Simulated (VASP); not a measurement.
# Structure of GeF₄

GeF₄, cubic, space group I4̄3m (No. 217); a = 5.474 Å. Cell and atoms were relaxed with PBEsol in VASP.

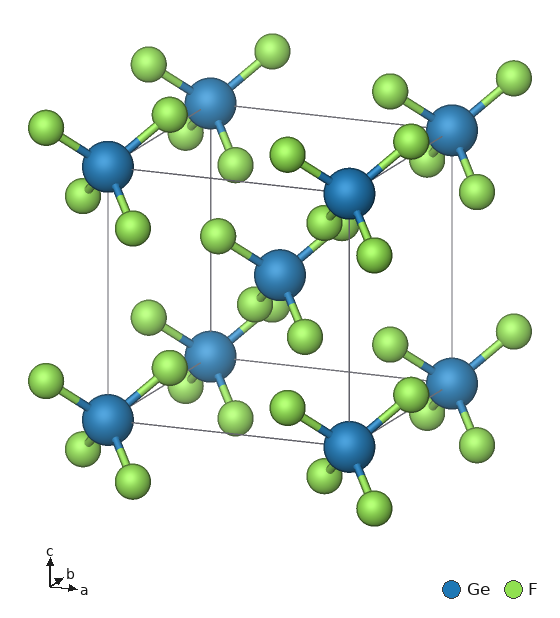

Thin lines mark the conventional cell. Atoms beyond the cell are drawn where they complete the neighbours of those inside.

## Questions

1. How many F atoms surround each Ge, and how are they arranged?
2. And seen from F: to which atoms is it bound?
3. Which formula do these two numbers give?

## Answers

1. Four F, at the corners of a regular tetrahedron, 1.70 Å away.
2. To one Ge.
3. Each Ge has 4 bonds to F and each F has 1 to Ge, so there are 4/1 = 4 F for each Ge: GeF₄.

The run (VASP, cell relaxation, PBEsol, GeF4, 5 atoms, k-mesh 8×8×8, cutoff 520 eV) took 56 s on 8 MPI ranks of Intel Xeon 6975P-C (Granite Rapids), shared host.
